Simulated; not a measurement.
## Single-point calculation, with input and output: PdTe

PdTe (4 atoms in the cell), computed with DFT PBEsol, scalar-relativistic, plane waves, PAW, no spin polarisation.

The structure derives from an entry of the Crystallography Open Database. It belongs to a series of runs on one base structure; here: strain +0.000 along x and y, -0.030 along z, atoms carried along. Figures and captions count atoms from 1; the log counts them from 0 in places.

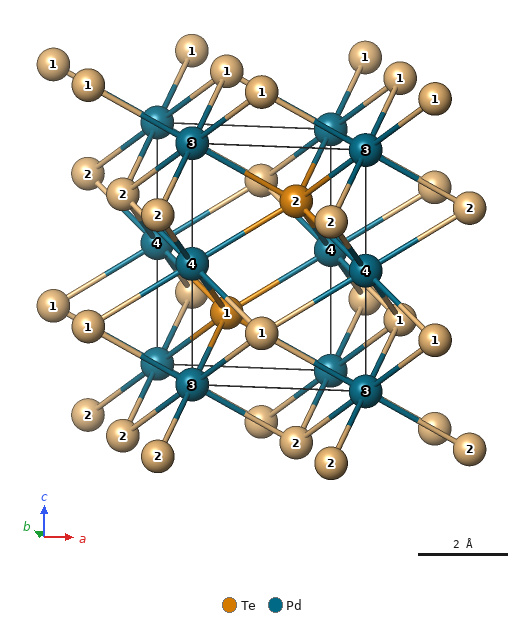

Figure 1. The input geometry (ball-and-stick view of the cell of the calculation, seen slightly off an axis; neighbours outside the cell are drawn fainter; atoms are numbered from 1 in the order of the input). An atom can appear more than once, as a periodic image.

Input
```yaml
crystal:
  lattice:
    - [4.1520982337, 0.0, 0.0]
    - [-2.0760491169, 3.5958225494, 0.0]
    - [0.0, 0.0, 5.501743]
  atoms:
    - { symbol: Te, position: [0.3333333333, 0.6666666667, 0.25] }
    - { symbol: Te, position: [0.6666666667, 0.3333333333, 0.75] }
    - { symbol: Pd, position: [0.0, 0.0, 0.0] }
    - { symbol: Pd, position: [0.0, 0.0, 0.5] }
basis:
  ecutwfc: 420
kpoints:
  mp_grid: { grid: [12, 12, 8] }
hamiltonian:
  xc: pbesol
scf:
  occupations: { method: gaussian, width: 0.15 }
output:
  forces: true
  stress: true
  eigenvalues: true
  write_density: true
  write_potential: true
  elf: true
  volumetric_format: npy
```

Run as:
```bash
dft run input.yaml --threads 1 --pin off --max-ram 2560MiB --backend cpu --events-out ev --progress --plain --runs-dir out
```

The program's output
```
Engine: dft, aarch64-unknown-linux-gnu
Pseudopotentials: kind: paw
Pseudopotential: Te, paw, valence charge 16, recommended cutoff 420 eV (normal), Te.paw
Pseudopotential: Pd, paw, valence charge 18, recommended cutoff 420 eV (normal), Pd.paw
Functional definition: PBEsol
  exchange = pbesol_x
  correlation = pbesol_c
Crystal: 4 atoms, lattice volume = 82.142 Å³
Basis set: ecut = 420 eV, 1585 PW (Γ), exchange–correlation on 60×60×80 points (8 copies of the dense FFT grid, shifted against one another)
Bands: 41, of which v1, the nominal top of the filled ones, is band 34 counted from 1 (33 counted from 0)
Symmetry: 24 space group operations
Space group: P63/mmc (ITA 194), of the structure as read, at distance tolerance 4.3e-5 Å
k-points: 95 of 1152
Non-local potential: Te, projectors of the file, l = 0: 2, l = 1: 2, l = 2: 2, l = 3: 2
Non-local potential: Pd, projectors of the file, l = 0: 2, l = 1: 2, l = 2: 2, l = 3: 1
PAW form: soft (Blöchl's): semilocal exchange-correlation on the pseudo side does not see the compensation charge
PAW frozen core: Te, regenerated for the run's functional, and the local potential with it (the file was generated under x = pbe(κ = 0.804, μ = 0.2195149727645171), c = pbe(β = 0.06672455060314922))
PAW frozen core: Pd, regenerated for the run's functional, and the local potential with it (the file was generated under x = pbe(κ = 0.804, μ = 0.2195149727645171), c = pbe(β = 0.06672455060314922))
PAW one-centre angular grid: Te, 590 points (default); XC on 64 Gauss nodes
PAW one-centre angular grid: Pd, 590 points (default); XC on 64 Gauss nodes
Initial density: superposition of atomic densities (neutral atoms: chi_scale 0, normalization atom), corrected by the library's trained network
Initial wavefunctions: pseudopotential atomic-orbital guess
Functional: x = pbesol(κ = 0.804, μ = 0.12345679012345678), c = pbesol(β = 0.046)
SCF iter   1: F=—  HF=-27617.844699 eV  |F-HF|=—  |Δ(HF+E_count)|=         —  Δρ=9.00e-3  dr2=7.27e-2  ethr=1.77e-3  ⟨swp⟩=6.9  Hψ=15775  notcnv=0
preconditioner: auto → LDOS  [metal: Δε(μ)=0.010 eV  Ē_g=8.847 eV  σ=0.150 eV  W_gap=0.04  n_scr=22 (ndim 8)  ℏωp=23.2 eV  f_vac=0.018  D(μ)=2.24/eV (n_scr^D=20)  β→1.0]
SCF iter   2: F=—  HF=-27617.836862 eV  |F-HF|=—  |Δ(HF+E_count)|=   7.84e-3  Δρ=6.22e-3  dr2=2.39e-2  ethr=1.07e-4  ⟨swp⟩=2.0  Hψ=7966  notcnv=0  defer=34
SCF iter   3: F=—  HF=-27617.828899 eV  |F-HF|=—  |Δ(HF+E_count)|=   7.96e-3  Δρ=8.98e-4  dr2=7.55e-4  ethr=3.51e-5  ⟨swp⟩=2.0  Hψ=6775  notcnv=0  defer=34
SCF iter   4: F=—  HF=-27617.828761 eV  |F-HF|=—  |Δ(HF+E_count)|=   1.38e-4  Δρ=8.03e-5  dr2=5.48e-6  ethr=1.11e-6  ⟨swp⟩=2.0  Hψ=4793  notcnv=0  defer=34
SCF iter   5: F=—  HF=-27617.828771 eV  |F-HF|=—  |Δ(HF+E_count)|=   9.48e-6  Δρ=1.51e-5  dr2=1.71e-7  ethr=8.05e-9  ⟨swp⟩=3.0  Hψ=7363  notcnv=0  defer=34
SCF iter   6: F=-27617.828771 eV  HF=-27617.828771 eV  |F-HF|=7.28e-12  |Δ(HF+E_count)|=   3.54e-8  Δρ=2.09e-6  dr2=2.01e-9  ethr=1.47e-10  ⟨swp⟩=13.5  Hψ=26786  notcnv=0
SCF 1 converged in 6 iterations: F = -27617.828771 eV  dr2 = 2.01e-9
  greatest PAW one-centre occupation: 0.999 electrons in one spin orbital (limit 2), on the Pd atom at site 3 (counted from 0), in its partial waves of l = 0
```

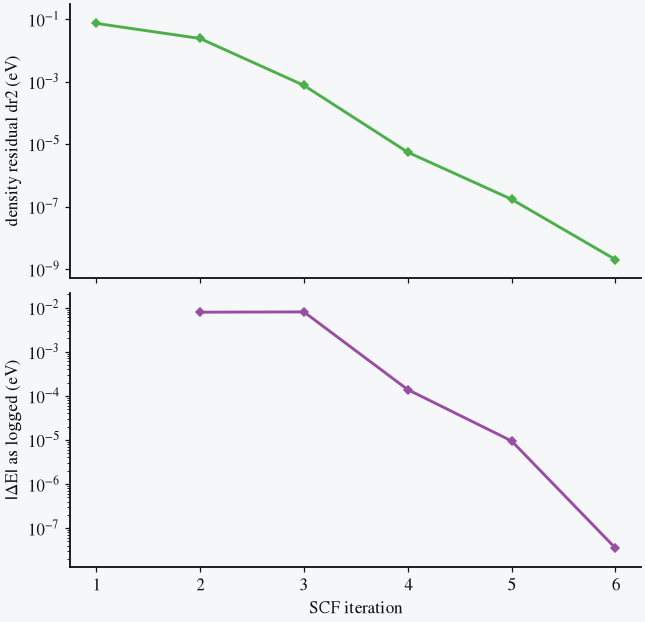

Figure 2. Convergence of the self-consistent field: density residual dr2 and size of the energy change against the SCF iteration. The residual falls at every step.

```
SCF converged after 6 iterations
Free energy (F): -27617.828771 eV
Harris-Foulkes:  -27617.828771 eV  (|F-HF|=7.28e-12)
Internal energy: -27617.803986 eV  (E = F + TS)
E sigma→0 (E₀):  -27617.816378 eV
Entropy (-TS):   -0.024785 eV (-6.196 meV/atom)
Fermi energy:    15.460028 eV
--- Per-component energies (eV) ---
  E_band       = -790.000279
  E_kinetic    = 1396.035971
  E_local      = -6418.664454  (includes V_loc(G=0)·N_el)
  E_nonlocal   = -175.520066
  E_hartree    = 3232.926735
  E_xc         = -585.004640
  E_vxc        = -634.598364  (∫ρ·V_xc dr)
  E_paw        = -16541.474843  (= ΣΔE_a)
  E_vpaw       = -1423.106946  (= ΣTr[D̂ρ^β])
  E_aug_tail   = 0.000018  (compensation charges beyond the density's cutoff)
  E_ewald      = -8527.457386
  E_core_change = 1.354679  (= ΣΔE_core)
  E_smearing   = -0.024785  (= −TS)
  E_closure    = 0.000000  (closes the sum)
  Σ components = -27617.828771   (vs F -27617.828771, Δ=0.00e0)
--- Forces (eV/Å), atoms counted from 1 ---
  atom   1  Te    -0.00000000     0.00000000     0.00000000
  atom   2  Te     0.00000000    -0.00000000     0.00000000
  atom   3  Pd     0.00000000     0.00000000     0.00000000
  atom   4  Pd     0.00000000     0.00000000     0.00000000
  max |Σ_I F_I| component: 1.16e-18 eV/Å
--- Stress (GPa, compression-positive) ---
        2.255428       0.000000       0.000000
        0.000000       2.255428       0.000000
        0.000000       0.000000       4.150253
  P = ⅓ Tr σ = 2.8870 GPa (28.870 kbar)
--- Band table (eV; the first three rows and the last of 95) ---
  k-point 0: bands = ["-69.2190", "-69.2001", "-35.0766", "-35.0188", "-35.0188", "-34.9964", "-34.9964", "-34.8507", "-22.0848", "-22.0848", "-22.0793", "-22.0793", "-22.0769", "-22.0769", "-22.0763", "-22.0750", "-22.0704", "-22.0704", "1.7097", "4.3673", "8.7584", "9.7318", "9.7318", "10.6512", "11.5473", "11.5473", "12.1272", "12.1272", "13.3203", "13.3203", "14.2639", "14.2639", "15.3934", "16.0741", "17.2463", "17.2463", "17.5606", "18.8971", "20.5631", "20.5631", "23.5472"]
  k-point 1: bands = ["-69.2183", "-69.2008", "-35.0681", "-35.0180", "-35.0180", "-34.9972", "-34.9972", "-34.8594", "-22.0845", "-22.0845", "-22.0794", "-22.0794", "-22.0768", "-22.0768", "-22.0763", "-22.0751", "-22.0707", "-22.0707", "1.7757", "4.1830", "9.0156", "9.7908", "9.7908", "10.7345", "11.5937", "11.5937", "11.9623", "11.9623", "13.1269", "13.1269", "14.5816", "14.5816", "15.1108", "15.6473", "17.1970", "17.1970", "17.8299", "19.2544", "20.5918", "20.5918", "23.1621"]
  k-point 2: bands = ["-69.2162", "-69.2029", "-35.0439", "-35.0155", "-35.0155", "-34.9997", "-34.9997", "-34.8841", "-22.0835", "-22.0835", "-22.0796", "-22.0796", "-22.0765", "-22.0765", "-22.0761", "-22.0752", "-22.0718", "-22.0718", "1.9714", "3.7405", "9.6612", "9.9655", "9.9655", "10.9562", "11.5595", "11.5595", "11.7289", "11.7289", "12.8215", "12.8215", "14.5036", "14.7788", "15.1763", "15.1763", "17.0408", "17.0408", "18.4428", "19.8945", "20.6918", "20.6918", "22.4470"]
  k-point 94: bands = ["-69.2095", "-69.2095", "-35.0092", "-35.0092", "-35.0087", "-35.0087", "-34.9642", "-34.9642", "-22.0810", "-22.0810", "-22.0788", "-22.0788", "-22.0771", "-22.0771", "-22.0761", "-22.0761", "-22.0709", "-22.0709", "3.5744", "3.5744", "9.4311", "9.4311", "10.2050", "10.2050", "10.9938", "10.9938", "12.2613", "12.2613", "12.3533", "12.3533", "13.0560", "13.0560", "13.4124", "13.4124", "17.7325", "17.7325", "20.9762", "20.9762", "21.1892", "21.1892", "23.6340"]
```

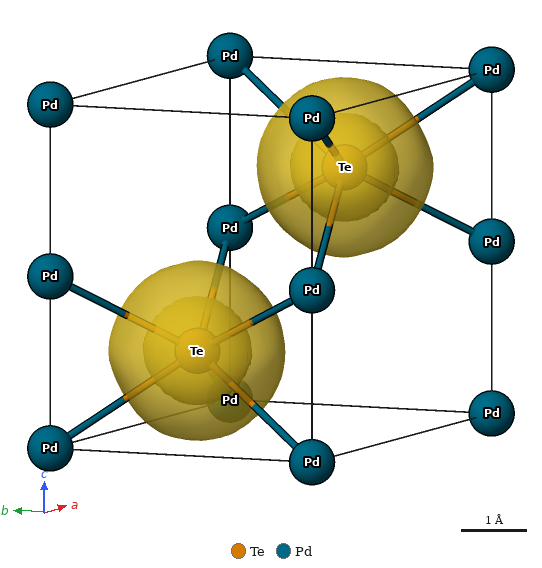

Figure 3. Isosurface of the ELF at 0.45 (yellow), seen at an oblique angle. Core shells and regions of very low density are left out. Sticks mark near contacts. The outline is the cell set on symmetry axes. Along the contacts the grid gives the following. Te–Pd (2.76 Å): the ELF peaks at about 0.55 in the valence shell of Te, 1.1 Å from its nucleus, and drops to about 0.20 between the two atoms. In a PAW calculation such maps are meaningful between the atoms, not at the nuclei.

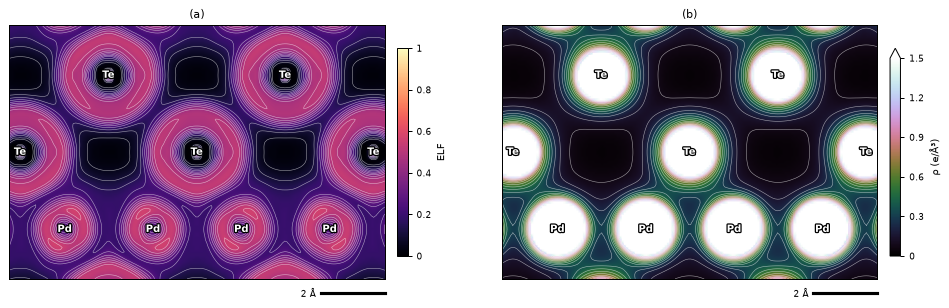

Figure 4. (a) ELF; (b) valence pseudo-density on the (110) plane of the conventional cell. The section cuts through Te and Pd sites. Te–Pd (2.76 Å): ρ at the midpoint is about 0.37 e/Å³; the ELF peaks at about 0.55 in the valence shell of Te, 1.1 Å from its nucleus, and drops to about 0.20 between the two atoms. Away from the nuclei the density in this plane falls to 0.03 e/Å³ at its lowest. The strong features right at Pd lie inside the PAW spheres (semicore, d or f shells) and say nothing about bonding.

Key numbers

- outcome: converged
- space group (tolerance 0.01 Å): P6₃/mmc (194)
- electrons treated: 68
- free energy: −27617.8288 eV
- Fermi energy: 15.460 eV
- gap on the k-point mesh: none (metallic)
- pressure: 2.89 GPa
- largest force (length of the vector): under 0.001 eV/Å
- hardware: 1 thread of Arm Neoverse V1, 24 GiB of memory available, shared host
- wall time: 24 s
- peak memory: 0.48 GiB
